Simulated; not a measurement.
## Single-point calculation, with input and output: TlF

TlF (Fmmm, 2 atoms in the cell), computed with DFT PBE, spin-orbit coupling, plane waves, PAW.

The structure derives from an entry of the Crystallography Open Database. It belongs to a series of runs on one base structure; here: volume × 0.96, atoms carried along. Figures and captions count atoms from 1; the log counts them from 0 in places.

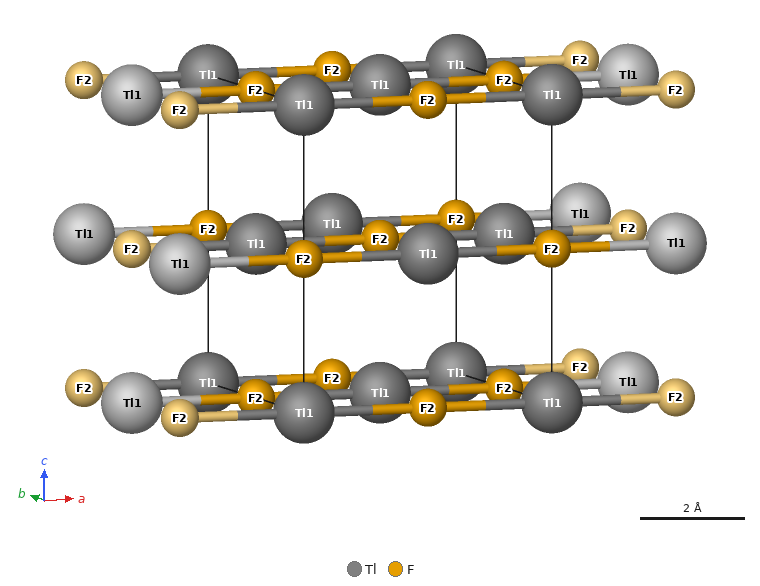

*The input geometry (ball-and-stick view of the cell 4 times as large as that of the calculation, set on its symmetry axes, seen slightly off an axis; neighbours outside the cell are drawn fainter; atoms are numbered from 1 in the order of the input). An atom can appear more than once, as a periodic image.*

**Input file**
```yaml
crystal:
  lattice:
    - [0.0, 2.7103664014, 2.998913143]
    - [2.5549950791, 0.0, 2.998913143]
    - [2.5549950791, 2.7103664014, 0.0]
  atoms:
    - { symbol: Tl, position: [0.0, 0.0, 0.0] }
    - { symbol: F, position: [0.5, 0.5, 0.5] }
basis:
  ecutwfc: 420
  ecutrho_ratio: 4
kpoints:
  mp_grid: { grid: [6, 6, 6] }
hamiltonian:
  xc: pbe
scf:
  occupations: { method: gaussian, width: 0.05 }
output:
  forces: true
  stress: true
  eigenvalues: true
  populations: true
  topological_invariants: true
magnetization:
  noncollinear: true
  spin_orbit: true
```

Run on 4 threads of Arm Neoverse V2, 24 GiB of memory available, shared host.

Command:
```bash
dft run input.yaml --threads 4 --pin off --max-ram 9216MiB --backend cpu --events-out ev --progress --plain --runs-dir out
```

**Log**
```
band count auto-derived: 30 (N_el = 20.0; filled up to band 20; 28 without output.topological_invariants, output.pair_interaction, output.eigenstates.de_dk, output.active_space.bands or, under a hybrid functional, output.transmission)
Engine: dft, aarch64-unknown-linux-gnu
Pseudopotentials: kind: paw_fr
Pseudopotential: Tl, paw_fr, valence charge 13, recommended cutoff 420 eV (normal), Tl.paw#standard-fr
Pseudopotential: F, paw_fr, valence charge 7, recommended cutoff 420 eV (normal), F.paw#standard-fr
Functional definition: PBE
  parameter kappa = 0.804
  parameter beta = 0.06672455060314922
  exchange = pbe_x(kappa = kappa, mu = beta*pi^2/3)
  correlation = pbe_c(beta = beta)
non-collinear run that drives no moment, with spin-orbit: no starting moment large enough to seed its density (crystal.atoms[].spin), no starting occupations that ask for one, no magnetisation constraint and no magnetic field, so the semilocal B_xc is pinned to zero
Crystal: 2 atoms, lattice volume = 41.535 Å³
Basis set: ecut = 420 eV, 815 PW (Γ), exchange–correlation on 60×54×50 points (8 copies of the dense FFT grid, shifted against one another)
Bands: 30, of which v1, the nominal top of the filled ones, is band 20 counted from 1 (19 counted from 0)
Symmetry: 8 space group operations + 8 with time reversal
Magnetic group: BNS 69.522 (UNI 620), of the structure as read, at distance tolerance 3.5e-5 Å
k-points: 46 of 216
Projection manifold: j_resolved (fully-relativistic pseudo-atomic orbitals)
Non-local potential: Tl, projectors of the file, l = 0: 2, l = 1: 4, l = 2: 4, l = 3: 2
Non-local potential: F, projectors of the file, l = 0: 2, l = 1: 4, l = 2: 2
PAW form: soft (Blöchl's): semilocal exchange-correlation on the pseudo side does not see the compensation charge
PAW one-centre angular grid: Tl, 590 points (default); XC on 64 Gauss nodes
PAW one-centre angular grid: F, 110 points (default); XC on 64 Gauss nodes
Initial density: superposition of atomic densities (chi_scale 0.1, normalization cell, long waves kept (reshape's long-wave potential 0.01 eV rms))
Initial wavefunctions: pseudopotential atomic-orbital guess
Functional: x = pbe(κ = 0.804, μ = 0.2195149727645171), c = pbe(β = 0.06672455060314922)
SCF iter   1: F=—  HF=-12292.941577 eV  |F-HF|=—  |Δ(HF+E_count)|=         —  Δρ=2.45e-1  dr2=2.37e1  dr2_m=0.00e0 (ungated)  ethr=3.10e-3  |M|=0.00e0 ∫|m|=0.00e0 μB  |m|>n=0.0e0 m-floor=0.0e0 τ_xc=0.0e0  β_m=0.30  ⟨swp⟩=8.1  Hψ=3886  notcnv=0  defer=22
preconditioner: auto → none  [insulator: Δε(μ)=0.500 eV  Ē_g=17.056 eV  σ=0.050 eV  W_gap=1.00  n_scr=12 (ndim 8)  ℏωp=25.8 eV  f_vac=0.000  D(μ)=0.00/eV (n_scr^D=0)  ε∞_Penn≈3.3]
SCF iter   2: F=—  HF=-12289.430904 eV  |F-HF|=—  |Δ(HF+E_count)|=    3.51e0  Δρ=1.02e-1  dr2=3.03e0  dr2_m=0.00e0 (ungated)  ethr=3.10e-3  |M|=0.00e0 ∫|m|=0.00e0 μB  |m|>n=0.0e0 m-floor=0.0e0 τ_xc=0.0e0  β_m=0.26  ⟨swp⟩=4.0  Hψ=1951  notcnv=0  defer=152
SCF iter   3: F=—  HF=-12288.679183 eV  |F-HF|=—  |Δ(HF+E_count)|=   7.52e-1  Δρ=3.00e-2  dr2=3.15e-1  dr2_m=0.00e0 (ungated)  ethr=3.10e-3  |M|=0.00e0 ∫|m|=0.00e0 μB  |m|>n=0.0e0 m-floor=0.0e0 τ_xc=0.0e0  β_m=0.47  ⟨swp⟩=2.0  Hψ=1479  notcnv=0  defer=152
SCF iter   4: F=—  HF=-12288.660561 eV  |F-HF|=—  |Δ(HF+E_count)|=   1.86e-2  Δρ=1.84e-2  dr2=1.10e-1  dr2_m=0.00e0 (ungated)  ethr=1.58e-3  |M|=0.00e0 ∫|m|=0.00e0 μB  |m|>n=0.0e0 m-floor=0.0e0 τ_xc=0.0e0  β_m=0.54  ⟨swp⟩=2.0  Hψ=1489  notcnv=0  defer=152
SCF iter   5: F=—  HF=-12288.638992 eV  |F-HF|=—  |Δ(HF+E_count)|=   2.16e-2  Δρ=2.23e-3  dr2=1.72e-3  dr2_m=0.00e0 (ungated)  ethr=5.51e-4  |M|=0.00e0 ∫|m|=0.00e0 μB  |m|>n=0.0e0 m-floor=0.0e0 τ_xc=0.0e0  β_m=0.63  ⟨swp⟩=2.0  Hψ=882  notcnv=0  defer=152
SCF iter   6: F=—  HF=-12288.639552 eV  |F-HF|=—  |Δ(HF+E_count)|=   5.60e-4  Δρ=5.09e-4  dr2=8.68e-5  dr2_m=0.00e0 (ungated)  ethr=8.60e-6  |M|=0.00e0 ∫|m|=0.00e0 μB  |m|>n=0.0e0 m-floor=0.0e0 τ_xc=0.0e0  β_m=0.82  ⟨swp⟩=2.1  Hψ=1219  notcnv=0  defer=152
SCF iter   7: F=—  HF=-12288.639573 eV  |F-HF|=—  |Δ(HF+E_count)|=   2.11e-5  Δρ=2.74e-5  dr2=2.41e-7  dr2_m=0.00e0 (ungated)  ethr=4.34e-7  |M|=0.00e0 ∫|m|=0.00e0 μB  |m|>n=0.0e0 m-floor=0.0e0 τ_xc=0.0e0  β_m=0.85  ⟨swp⟩=2.2  Hψ=869  notcnv=0  defer=152
SCF iter   8: F=-12288.639573 eV  HF=-12288.639573 eV  |F-HF|=2.22e-8  |Δ(HF+E_count)|=   2.78e-7  Δρ=7.76e-6  dr2=3.26e-8  dr2_m=0.00e0 (ungated)  ethr=5.00e-10  |M|=0.00e0 ∫|m|=0.00e0 μB  |m|>n=0.0e0 m-floor=0.0e0 τ_xc=0.0e0  ⟨swp⟩=11.1  Hψ=3618  notcnv=0
Converged-ψ floor refinement (derivative, response, wavefunction or occupation consumer): ⟨swp⟩=6.6  Hψ=6337  notcnv=0
SCF 1 converged in 8 iterations: F = -12288.639573 eV  dr2 = 3.26e-8
  greatest PAW one-centre occupation: 0.970 electrons in one spin orbital (limit 2), on the Tl atom at site 0 (counted from 0), in its partial waves of l = 2
```

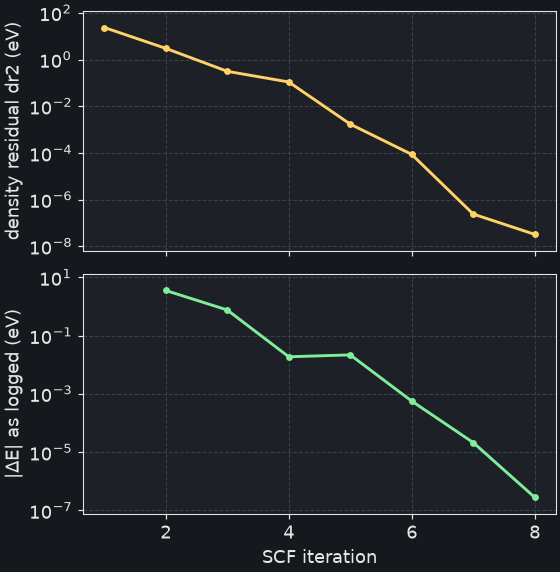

*Convergence of the self-consistent field: density residual dr2 and size of the energy change against the SCF iteration.*

The residual falls at every step.

```
NSCF: frozen V_eff on 108 k-points
SCF converged after 8 iterations
Magnetization: |M| = 0.0000 μB,  M = (+0.0000, +0.0000, +0.0000) μB
Absolute magnetization: 0.0000 μB (∫|m|)
  site 0: m = (+0.0000, +0.0000, +0.0000) μB, |m| = 0.0000 μB  (R = 1.05 Å)
  site 1: m = (+0.0000, +0.0000, +0.0000) μB, |m| = 0.0000 μB  (R = 1.05 Å)
Free energy (F): -12288.639573 eV
Harris-Foulkes:  -12288.639573 eV  (|F-HF|=2.22e-8)
Internal energy: -12288.639573 eV  (E = F + TS)
E sigma→0 (E₀):  -12288.639573 eV
Fermi energy:    7.088635 eV
--- Per-component energies (eV) ---
  E_band       = -38.772606
  E_kinetic    = 539.406829
  E_local      = -1509.049432  (includes V_loc(G=0)·N_el)
  E_nonlocal   = 390.561832
  E_hartree    = 560.107303
  E_xc         = -311.662352
  E_vxc        = -245.695946  (∫ρ·V_xc dr)
  E_paw        = -10398.446506  (= ΣΔE_a)
  E_vpaw       = -334.208141  (= ΣTr[D̂ρ^β])
  E_aug_tail   = 0.002076  (compensation charges beyond the density's cutoff)
  E_ewald      = -1559.559323
  E_smearing   = -0.000000  (= −TS)
  E_closure    = -0.000000  (closes the sum)
  Σ components = -12288.639573   (vs F -12288.639573, Δ=0.00e0)
--- Forces (eV/Å), atoms counted from 1 ---
  atom   1  Tl    -0.00000000    -0.00000000    -0.00000000
  atom   2  F      0.00000000    -0.00000000     0.00000000
  max |Σ_I F_I| component: 2.84e-29 eV/Å
--- Stress (GPa, compression-positive) ---
       10.564710      -0.000000       0.000000
       -0.000000       5.372084       0.000000
        0.000000       0.000000       1.000225
  P = ⅓ Tr σ = 5.6457 GPa (56.457 kbar)
--- Band table (eV; the first three rows and the last of 46) ---
  k-point 0: bands = ["-15.3313", "-15.3313", "-4.6815", "-4.6815", "-4.6345", "-4.6345", "-2.5453", "-2.5453", "-2.5033", "-2.5033", "-2.3943", "-2.3943", "1.1380", "1.1380", "2.9678", "2.9678", "3.2113", "3.2113", "3.4007", "3.4007", "13.9343", "13.9343", "16.6563", "16.6563", "17.8769", "17.8769", "18.5090", "18.5090", "19.4612", "19.4612"]
  k-point 1: bands = ["-15.3082", "-15.3082", "-4.6813", "-4.6813", "-4.6357", "-4.6357", "-2.5373", "-2.5373", "-2.5104", "-2.5104", "-2.4277", "-2.4277", "0.9034", "0.9034", "3.2233", "3.2233", "3.3755", "3.3755", "3.7811", "3.7811", "12.5314", "12.5314", "14.7700", "14.7700", "16.4866", "16.4866", "17.7146", "17.7146", "20.2626", "20.2626"]
  k-point 2: bands = ["-15.2617", "-15.2617", "-4.6926", "-4.6926", "-4.6374", "-4.6374", "-2.6090", "-2.6090", "-2.5067", "-2.5067", "-2.4293", "-2.4293", "0.7273", "0.7273", "3.4489", "3.4489", "3.5093", "3.5093", "5.0730", "5.0730", "9.7315", "9.7315", "13.1068", "13.1068", "15.2160", "15.2160", "17.4513", "17.4513", "20.8931", "20.8931"]
  k-point 45: bands = ["-15.2746", "-15.2746", "-4.6383", "-4.6383", "-4.5639", "-4.5639", "-2.5121", "-2.5121", "-2.3997", "-2.3997", "-2.2811", "-2.2811", "2.2005", "2.2005", "2.7193", "2.7193", "3.0171", "3.0171", "3.3582", "3.3582", "9.1515", "9.1515", "13.5037", "13.5037", "14.7894", "14.7894", "15.9378", "15.9378", "20.2786", "20.2786"]
--- Löwdin populations: 2 sites ---
  site symbol       q [e]
     0     Tl     12.4776
     1      F      7.4896
  spilling = 0.001639 (of n_electrons = 20.000000)
--- Topological invariants of the lowest 20 bands, as many as the electrons (of this functional, at the state reached) ---
  Z2 = 0;(000), z4 = 0
  bands 20 and 21 are separated throughout the zone, as estimated from the states at the SCF's k-points
  smallest direct gap kept (no minimum is searched for): 1.6108 eV, known to 8.1e-4 eV, at k = (-0.0000, 0.0000, -0.5000) in reciprocal vectors
  plane       ν
  k1 = 0      0
  k1 = 1/2    0
  k2 = 0      0
  k2 = 1/2    0
  k3 = 0      0
  k3 = 1/2    0
```

**File populations.tsv**
```
# site	symbol	l	j	q
# orbitals = lowdin
# n_electrons = 20.000000
# spilling = 0.001639
0	Tl	0_6S	0.5	1.759560
0	Tl	1_6P	0.5	0.240571
0	Tl	1_6P	1.5	0.489143
0	Tl	2_5D	1.5	3.996045
0	Tl	2_5D	2.5	5.992323
1	F	0_2S	0.5	1.914872
1	F	1_2P	0.5	1.868540
1	F	1_2P	1.5	3.706164
```

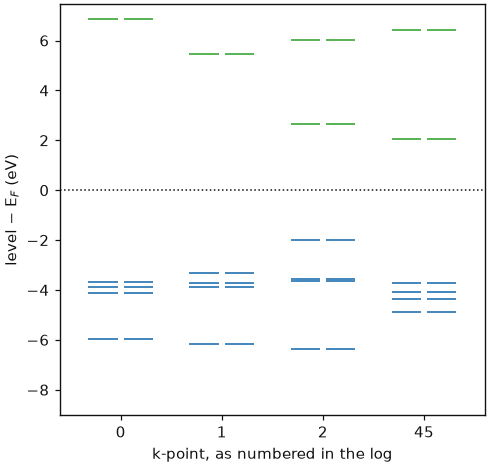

*Kohn–Sham levels near the Fermi level (dotted) at the few k-points that the log prints; levels within 0.02 eV of each other stand side by side.*

Among these points the highest filled and lowest empty levels are 4.08 eV apart; the gap on the full mesh, 1.61 eV, has an edge at a point that isn't printed.

**Summary**

- outcome: converged
- space group (tolerance 0.01 Å): Fmmm (69)
- electrons treated: 20
- free energy: −12288.6396 eV
- Fermi energy: 7.089 eV
- gap on the k-point mesh: 1.61 eV
- net moment of the cell: 0.00 μB
- integrated absolute moment: 0.00 μB
- pressure: 5.65 GPa
- largest force (length of the vector): under 0.001 eV/Å
- wall time: 38 s (CPU time 2.4 min)
- peak memory: 0.62 GiB
